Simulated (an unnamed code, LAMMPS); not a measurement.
## A frame of liquid Rb(Br,F) from 1200 K (104 atoms): geometry optimisation

Aim: bring a frame of liquid Rb(Br,F) from 1200 K (104 atoms) to a nearby minimum of the energy and see what moves.

Method: Kohn-Sham DFT, PBE, PAW (set soft_2), plane waves, in the unnamed code.

### 1. The starting structure

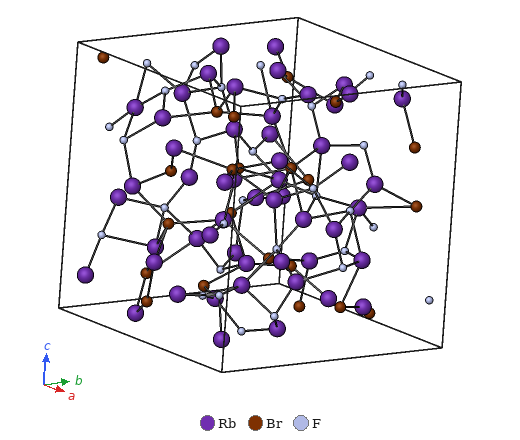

The starting structure, seen slightly off an axis (rubidium purple, bromine brown, fluorine light blue). Bonds to atoms that aren't drawn are left out. Some periodic images of atoms are drawn too.

The cell holds 104 atoms: 52 Rb, 22 Br and 30 F. Cell: a = 16.289 Å, b = 16.289 Å, c = 16.289 Å, α = 90.0°, β = 90.0°, γ = 90.0°. 104 atoms (52 Rb, 22 Br, 30 F) placed at random at 2.6 g/cm³, melted at 1800 K for 10 ps at fixed volume with the Lennard-Jones and Coulomb ion parameters for SPC/E (Joung and Cheatham, J. Phys. Chem. B 112, 9020 (2008)), full charges. Snapshot at the end of a hold of 20 ps at 1200 K and fixed volume.

What the set-up can't give: The network of bonds at the start is that of the classical potential that made the cell. The ion parameters were fitted for water, not for melts, so the starting structure of this cell may lie well off the real melt's. Only the Γ point is sampled, in a cell whose shortest periodic width is 16 Å.

### 2. Making the structure

A classical potential supplies the starting structure, since it reaches far longer times than DFT.

This step: classical MD, Lennard-Jones and Coulomb ion parameters for SPC/E (Joung and Cheatham, J. Phys. Chem. B 112, 9020 (2008)), full charges (LAMMPS 22 Jul 2025 - Update 4).

in.lmp

```
# melt-quench of Rb52Br22F30
units metal
atom_style charge
boundary p p p
region box block 0 16.2888 0 16.2888 0 16.2888
create_box 3 box
mass 1 85.4678   # Rb
mass 2 79.9040   # Br
mass 3 18.9984   # F
create_atoms 1 random 52 715364 NULL overlap 2.2 maxtry 2000
create_atoms 2 random 22 715371 NULL overlap 2.2 maxtry 2000
create_atoms 3 random 30 715378 NULL overlap 2.2 maxtry 2000
pair_style lj/cut/coul/long 9.0
pair_modify mix arithmetic tail yes
pair_coeff 1 1 0.019302 3.0950   # Rb
pair_coeff 2 2 0.001169 4.9017   # Br
pair_coeff 3 3 0.000321 4.0215   # F
set type 1 charge 1
set type 2 charge -1
set type 3 charge -1
kspace_style pppm 1.0e-4
neigh_modify delay 0 every 1 check yes
thermo_style custom step time temp pe press density
thermo_modify norm yes
timestep 0.002
thermo 100
min_style cg
minimize 1e-4 1e-4 200 2000
reset_timestep 0
velocity all create 1800 715365 mom yes dist gaussian
fix lim all nve/limit 0.05
fix lan all langevin 1800 1800 0.2 715366 zero yes
thermo 500
run 1000 post no
# [... 10 lines left out ...]
compute msd all msd com yes
thermo 2500
fix md all nvt temp 1200 1200 0.2
run 10000 post no
print "== T1200: mean square displacement over the hold $(c_msd[4]:%.2f) A^2"
unfix md
uncompute msd
write_dump all custom T1200.dump id type xs ys zs modify sort id
```

On the command line:

```bash
lmp -in in.lmp -log none -nocite
```

Numbers of over 12 decimals in the logs are rounded to 6 here.

Output:

```text
LAMMPS (22 Jul 2025 - Update 4)
Created orthogonal box = (0 0 0) to (16.2888 16.2888 16.2888)
Created 52 atoms
Created 22 atoms
Created 30 atoms
PPPM initialization ...
  G vector (1/distance) = 0.31584658
  grid = 12 12 12
  estimated relative force accuracy = 4.5253527e-05
   Step          Time           Temp          PotEng         Press         Density
         0   0              0              1.6506644      353173.32      2.6020124
       100   0.2            0             -3.6626055     -8854.7331      2.6020124
       107   0.214          0             -3.6664926     -9213.0966      2.6020124
[... 21 lines left out ...]
   Step          Time           Temp          PotEng         Press         Density
[... 5 lines left out ...]
   Step          Time           Temp          PotEng         Press         Density
[... 2 lines left out ...]
     12500   25             1294.898      -3.5086874      872.97341      2.6020124
     15000   30             1125.8844     -3.496208       6414.4084      2.6020124
     17500   35             1159.9416     -3.5088106     -382.17478      2.6020124
     18500   37             993.91937     -3.5031403      1612.3751      2.6020124
== T1200: mean square displacement over the hold 33.56 A^2
```

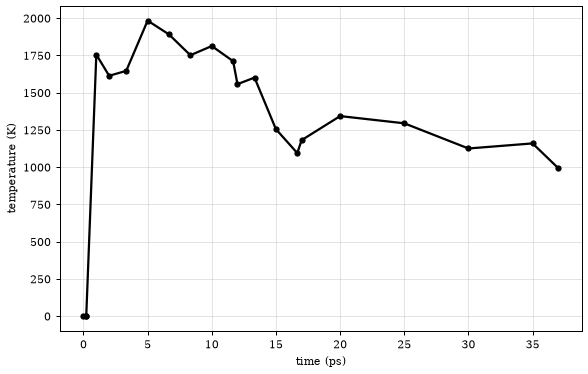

Temperature against time.

### 3. Single point at the start

A single point comes first, to see the forces before anything moves.

input.yaml

```yaml
crystal:
  lattice:
    - [16.2888, 0.0, 0.0]
    - [0.0, 16.2888, 0.0]
    - [0.0, 0.0, 16.2888]
  atoms:
    - { symbol: Rb, position: [0.00095, 0.23626, 0.39521] }
    - { symbol: Rb, position: [0.9154, 0.36863, 0.98998] }
    - { symbol: Rb, position: [0.41475, 0.64818, 0.52196] }
    - { symbol: Rb, position: [0.72666, 0.27211, 0.23667] }
    - { symbol: Rb, position: [0.70506, 0.55014, 0.45332] }
    - { symbol: Rb, position: [0.68493, 0.20801, 0.97796] }
    - { symbol: Rb, position: [0.11133, 0.40897, 0.79672] }
    - { symbol: Rb, position: [0.91568, 0.55893, 0.97512] }
    - { symbol: Rb, position: [0.28815, 0.62303, 0.18018] }
    - { symbol: Rb, position: [0.28958, 0.52181, 0.69431] }
    - { symbol: Rb, position: [0.23209, 0.37647, 0.51343] }
    - { symbol: Rb, position: [0.50752, 0.32318, 0.1293] }
    - { symbol: Rb, position: [0.37798, 0.12289, 0.79536] }
    - { symbol: Rb, position: [0.60911, 0.68252, 0.69512] }
    - { symbol: Rb, position: [0.89498, 0.06833, 0.09231] }
    - { symbol: Rb, position: [0.9046, 0.67788, 0.3359] }
    - { symbol: Rb, position: [0.91984, 0.25642, 0.7524] }
    - { symbol: Rb, position: [0.97712, 0.48488, 0.48751] }
    - { symbol: Rb, position: [0.93551, 0.56583, 0.72219] }
    - { symbol: Rb, position: [0.85935, 0.41812, 0.2674] }
    - { symbol: Rb, position: [0.31875, 0.05274, 0.53074] }
    - { symbol: Rb, position: [0.18367, 0.2119, 0.00552] }
    - { symbol: Rb, position: [0.01557, 0.77867, 0.13944] }
    - { symbol: Rb, position: [0.4741, 0.36021, 0.41325] }
    - { symbol: Rb, position: [0.67805, 0.48656, 0.04176] }
    - { symbol: Rb, position: [0.1961, 0.27178, 0.25194] }
    - { symbol: Rb, position: [0.64331, 0.84476, 0.45409] }
    - { symbol: Rb, position: [0.81018, 0.32858, 0.57243] }
    - { symbol: Rb, position: [0.60333, 0.66894, 0.26152] }
    - { symbol: Rb, position: [0.41078, 0.60926, 0.93643] }
    - { symbol: Rb, position: [0.90459, 0.02449, 0.68975] }
    - { symbol: Rb, position: [0.80037, 0.79136, 0.58585] }
    - { symbol: Rb, position: [0.13348, 0.50746, 0.24674] }
    - { symbol: Rb, position: [0.59744, 0.77486, 0.91224] }
    - { symbol: Rb, position: [0.63387, 0.42709, 0.83543] }
    - { symbol: Rb, position: [0.14152, 0.17502, 0.772] }
    - { symbol: Rb, position: [0.60409, 0.29481, 0.60314] }
    - { symbol: Rb, position: [0.17617, 0.77378, 0.62538] }
    - { symbol: Rb, position: [0.71166, 0.12262, 0.43581] }
    - { symbol: Rb, position: [0.18521, 0.72241, 0.39355] }
    - { symbol: Rb, position: [0.00986, 0.97862, 0.33317] }
    - { symbol: Rb, position: [0.39407, 0.92883, 0.04523] }
    - { symbol: Rb, position: [0.6653, 0.02904, 0.21027] }
    - { symbol: Rb, position: [0.34932, 0.33921, 0.93522] }
    - { symbol: Rb, position: [0.14063, 0.00336, 0.15773] }
    - { symbol: Rb, position: [0.46066, 0.06866, 0.27762] }
    - { symbol: Rb, position: [0.61308, 0.00485, 0.74916] }
    - { symbol: Rb, position: [0.1095, 0.82179, 0.93338] }
    - { symbol: Rb, position: [0.80021, 0.88906, 0.89836] }
    - { symbol: Rb, position: [0.79715, 0.78112, 0.12497] }
    - { symbol: Rb, position: [0.37256, 0.91039, 0.77027] }
    - { symbol: Rb, position: [0.16391, 0.53014, 0.9752] }
    - { symbol: Br, position: [0.65617, 0.91957, 0.05477] }
    - { symbol: Br, position: [0.75285, 0.62218, 0.89974] }
    - { symbol: Br, position: [0.07097, 0.3352, 0.11706] }
    - { symbol: Br, position: [0.82193, 0.10782, 0.90842] }
    - { symbol: Br, position: [0.2895, 0.53433, 0.37825] }
    - { symbol: Br, position: [0.34648, 0.20828, 0.38201] }
    - { symbol: Br, position: [0.43799, 0.44127, 0.59068] }
    - { symbol: Br, position: [0.31798, 0.85581, 0.48015] }
    - { symbol: Br, position: [0.74511, 0.17793, 0.68446] }
    - { symbol: Br, position: [0.11222, 0.03523, 0.96592] }
    - { symbol: Br, position: [0.98315, 0.82224, 0.76562] }
    - { symbol: Br, position: [0.31658, 0.41356, 0.12265] }
    - { symbol: Br, position: [0.27788, 0.75736, 0.86591] }
    - { symbol: Br, position: [0.82301, 0.97177, 0.49141] }
    - { symbol: Br, position: [0.26444, 0.84548, 0.144] }
    - { symbol: Br, position: [0.48819, 0.09403, 0.62521] }
    - { symbol: Br, position: [0.52432, 0.25697, 0.841] }
    - { symbol: Br, position: [0.64662, 0.44854, 0.30159] }
    - { symbol: Br, position: [0.34017, 0.13997, 0.09424] }
    - { symbol: Br, position: [0.53749, 0.68791, 0.07304] }
    - { symbol: Br, position: [0.70342, 0.47756, 0.65238] }
    - { symbol: Br, position: [0.86845, 0.62174, 0.15625] }
    - { symbol: F, position: [0.13122, 0.62668, 0.11882] }
    - { symbol: F, position: [0.4763, 0.98172, 0.89951] }
    - { symbol: F, position: [0.49219, 0.71341, 0.81232] }
    - { symbol: F, position: [0.0136, 0.1613, 0.66972] }
    [... 20 atom lines left out ...]
    - { symbol: F, position: [0.60562, 0.1892, 0.17611] }
    - { symbol: F, position: [0.15536, 0.45799, 0.62433] }
    - { symbol: F, position: [0.92561, 0.78903, 0.99062] }
    - { symbol: F, position: [0.08177, 0.1091, 0.28471] }
    - { symbol: F, position: [0.13008, 0.35127, 0.37638] }
    - { symbol: F, position: [0.02724, 0.78631, 0.33882] }
kpoints:
  mp_grid: { grid: [1, 1, 1] }
hamiltonian:
  xc: pbe
scf:
  occupations: { method: fixed }
output:
  forces: true
  stress: true
  populations: intrinsic
  dos:
    method: { smearing: { sigma: 0.08 } }
    de: 0.1
    projected: { site_lists: { Br: [Br], F: [F], Rb: [Rb] } }
  eigenvalues: true
```

On the command line:

```bash
dft run input.yaml --threads 4 --pin off --max-ram 8192MiB --backend cpu --events-out ev --progress --plain --runs-dir out
```

Output:

```text
Engine: dft, aarch64-unknown-linux-gnu
Pseudopotentials: kind: paw
Pseudopotential: Rb, paw, valence charge 9, recommended cutoff 420 eV (normal), Rb.paw
Pseudopotential: Br, paw, valence charge 7, recommended cutoff 420 eV (normal), Br.paw
Pseudopotential: F, paw, valence charge 7, recommended cutoff 420 eV (normal), F.paw
Functional definition: PBE
  parameter kappa = 0.804
  parameter beta = 0.066725
  exchange = pbe_x(kappa = kappa, mu = beta*pi^2/3)
  correlation = pbe_c(beta = beta)
Crystal: 104 atoms, lattice volume = 4321.826 Å³
Basis set: ecut = 420 eV, 84439 PW (Γ), exchange–correlation on 240×240×240 points (8 copies of the dense FFT grid, shifted against one another)
Bands: 520, of which v1, the nominal top of the filled ones, is band 416 counted from 1 (415 counted from 0)
Symmetry: 1 space group operations
Space group: P1 (ITA 1), of the structure as read, at distance tolerance 1.6e-4 Å
k-points: 1
Non-local potential: Rb, projectors of the file, l = 0: 3, l = 1: 2, l = 2: 2
Non-local potential: Br, projectors of the file, l = 0: 2, l = 1: 2, l = 2: 2
Non-local potential: F, projectors of the file, l = 0: 2, l = 1: 2, l = 2: 1
PAW form: soft (Blöchl's): semilocal exchange-correlation on the pseudo side does not see the compensation charge
PAW one-centre angular grid: Rb, 110 points (default); XC on 64 Gauss nodes
PAW one-centre angular grid: Br, 110 points (default); XC on 64 Gauss nodes
PAW one-centre angular grid: F, 110 points (default); XC on 64 Gauss nodes
Initial density: superposition of atomic densities (neutral atoms: chi_scale 0, normalization atom), corrected by the library's trained network
Initial wavefunctions: pseudopotential atomic-orbital guess
Functional: x = pbe(κ = 0.804, μ = 0.219515), c = pbe(β = 0.066725)
SCF iter   1: F=—  HF=-255513.855822 eV  |F-HF|=—  |Δ(HF+E_count)|=         —  Δρ=1.19e-3  dr2=1.93e-1  ethr=1.77e-3  ⟨swp⟩=6.0  Hψ=1841  notcnv=0  defer=100
preconditioner: auto → Resta (q_TF=auto, 2.073 Å⁻¹)  ε∞=2.6  [insulator: Δε(μ)=3.106 eV  Ē_g=11.537 eV  n_scr=618 (ndim 8)  ℏωp=14.6 eV  f_vac=0.270  ε∞_Penn≈2.6]
SCF iter   2: F=—  HF=-255513.827412 eV  |F-HF|=—  |Δ(HF+E_count)|=   2.84e-2  Δρ=7.25e-4  dr2=4.83e-2  ethr=2.32e-5  ⟨swp⟩=3.0  Hψ=969  notcnv=0  defer=102
SCF iter   3: F=—  HF=-255513.818918 eV  |F-HF|=—  |Δ(HF+E_count)|=   8.49e-3  Δρ=5.62e-4  dr2=2.05e-2  ethr=5.80e-6  ⟨swp⟩=3.0  Hψ=790  notcnv=0  defer=102
SCF iter   4: F=—  HF=-255513.813824 eV  |F-HF|=—  |Δ(HF+E_count)|=   5.09e-3  Δρ=1.86e-4  dr2=2.34e-3  ethr=2.47e-6  ⟨swp⟩=3.0  Hψ=789  notcnv=0  defer=102
SCF iter   5: F=—  HF=-255513.813525 eV  |F-HF|=—  |Δ(HF+E_count)|=   2.99e-4  Δρ=5.71e-5  dr2=1.97e-4  ethr=2.82e-7  ⟨swp⟩=2.0  Hψ=788  notcnv=0  defer=102
SCF iter   6: F=—  HF=-255513.813667 eV  |F-HF|=—  |Δ(HF+E_count)|=   1.42e-4  Δρ=5.36e-5  dr2=8.50e-5  ethr=2.37e-8  ⟨swp⟩=2.0  Hψ=788  notcnv=0  defer=102
SCF iter   7: F=—  HF=-255513.813992 eV  |F-HF|=—  |Δ(HF+E_count)|=   3.25e-4  Δρ=1.26e-5  dr2=6.19e-6  ethr=1.02e-8  ⟨swp⟩=2.0  Hψ=881  notcnv=0  defer=99
SCF iter   8: F=—  HF=-255513.813994 eV  |F-HF|=—  |Δ(HF+E_count)|=   1.57e-6  Δρ=3.20e-6  dr2=5.78e-7  ethr=7.44e-10  ⟨swp⟩=2.0  Hψ=783  notcnv=0  defer=99
SCF iter   9: F=—  HF=-255513.813994 eV  |F-HF|=—  |Δ(HF+E_count)|=   4.20e-7  Δρ=3.91e-6  dr2=4.41e-7  ethr=1.20e-11  ⟨swp⟩=21.0  Hψ=4187  notcnv=0
SCF iter  10: F=-255513.813994 eV  HF=-255513.813994 eV  |F-HF|=3.35e-9  |Δ(HF+E_count)|=   9.62e-8  Δρ=4.95e-7  dr2=1.44e-8  ethr=1.20e-11  ⟨swp⟩=3.0  Hψ=1804  notcnv=0
SCF 1 converged in 10 iterations: F = -255513.813994 eV  dr2 = 1.44e-8
  greatest PAW one-centre occupation: 0.973 electrons in one spin orbital (limit 2), on the Rb atom at site 21 (counted from 0), in its partial waves of l = 0
SCF converged after 10 iterations
Free energy (F): -255513.813994 eV
Harris-Foulkes:  -255513.813994 eV  (|F-HF|=3.35e-9)
Internal energy: -255513.813994 eV  (E = F + TS)
E sigma→0 (E₀):  -255513.813994 eV
Fermi energy:    0.498600 eV
--- Per-component energies (eV) ---
  E_band       = -7177.623551
  E_kinetic    = 19156.179356
  E_local      = -70573.257635  (includes V_loc(G=0)·N_el)
  E_nonlocal   = 12738.435909
  E_hartree    = 24084.134222
  E_xc         = -15052.938304
  E_vxc        = -12526.466203  (∫ρ·V_xc dr)
  E_paw        = -191562.283813  (= ΣΔE_a)
  E_vpaw       = -4140.845386  (= ΣTr[D̂ρ^β])
  E_aug_tail   = 0.061455  (compensation charges beyond the density's cutoff)
  E_ewald      = -34304.145185
  E_smearing   = -0.000000  (= −TS)
  E_closure    = -0.000000  (closes the sum)
  Σ components = -255513.813994   (vs F -255513.813994, Δ=0.00e0)
--- Forces (eV/Å), atoms counted from 1 ---
  atom   1  Rb     0.18905670     0.10669925    -0.34077025
  atom   2  Rb    -0.15226836    -1.00378900     0.12656803
  atom   3  Rb    -0.13073105    -0.02658617    -0.03634748
  atom   4  Rb     0.12589915    -0.40308922     0.15683478
  atom   5  Rb     0.24897499     0.73438137     0.55794323
  atom   6  Rb    -0.67189772     0.67571961     0.13698904
  atom   7  Rb     0.30953002    -0.41232214    -0.36234023
  atom   8  Rb     0.13204090     0.87771232     0.17314132
  atom   9  Rb     0.24626038     0.26305259    -0.26285930
  atom  10  Rb    -0.22266966     0.09614828     0.20251786
  atom  11  Rb    -0.09221891     0.01642079    -0.39379078
  atom  12  Rb    -0.16111445     0.01631933    -0.17026042
  atom  13  Rb     0.19941897    -0.12958896     0.13037889
  atom  14  Rb    -0.19467360    -0.19843320    -0.07419251
[...]
atom 103  F     -0.32411008    -0.14768243     0.23099954
  atom 104  F      0.50330972     0.08239321    -0.07742175
  max |Σ_I F_I| component: 1.03e-5 eV/Å
--- Stress (GPa, compression-positive) ---
       -0.374360       0.176797       0.021834
        0.176797      -0.537395       0.129108
        0.021834       0.129108      -0.381481
  P = ⅓ Tr σ = -0.4311 GPa (-4.311 kbar)
--- Band table (eV) ---
  k-point 0: bands = ["-25.8140", "-25.7032", "-25.6842", "-25.5986", [... 504 levels ...], "7.2562", "7.2650", "7.2828", "7.2982", "7.3029", "7.3073", "7.3299", "7.3759", "7.3874", "7.4076", "7.4244", "7.4513"]
--- intrinsic populations: 104 sites ---
  site symbol       q [e]
     0     Rb      8.1044
     1     Rb      8.1515
     2     Rb      8.1768
[...]
103      F      7.8881
  spilling = 0.000000 (of n_electrons = 832.000000)
```

The job ended after 94 s (4 threads of Arm Neoverse V2, shared host; peak memory 5.7 GiB).

In the SCF lines HF is the Harris–Foulkes energy and dr2 the Hartree energy of the density residual, in eV; the loop may stop once dr2 is under the threshold and the program's other checks hold. Hψ counts applications of the Hamiltonian.

Numbers from this run:

* free energy: -255513.8140 eV
* free energy per atom: -2456.8636 eV/atom
* SCF cycles: 10
* pressure: -0.4311 GPa
* r.m.s. force component: 0.3216 eV/Å
* longest force: 1.285 eV/Å
* Fermi energy: 0.4986 eV
* gap (highest filled to lowest empty level): 3.014 eV

The r.m.s. force component of 0.32 eV/Å and the pressure of -0.43 GPa set the starting point.

Length of the force by element:

```csv
element,coordination,atoms,mean length of the force (eV/Å),spread,least,most
Br,all,22,0.507,0.268,0.153,1.16
F,all,30,0.420,0.191,0.152,0.793
Rb,all,52,0.536,0.266,0.110,1.28
```

(Continued in part 2 of 3.)

[Logs are printed without paths, hosts, clocks, repeated set-up lines and the standing remarks that a program may print on its own settings, such as how far it seeks lower states.]

[Hosts, paths, dates, database ids (printed as entryN), source tags and the programs' standing remarks are cut or masked in the printed files.]
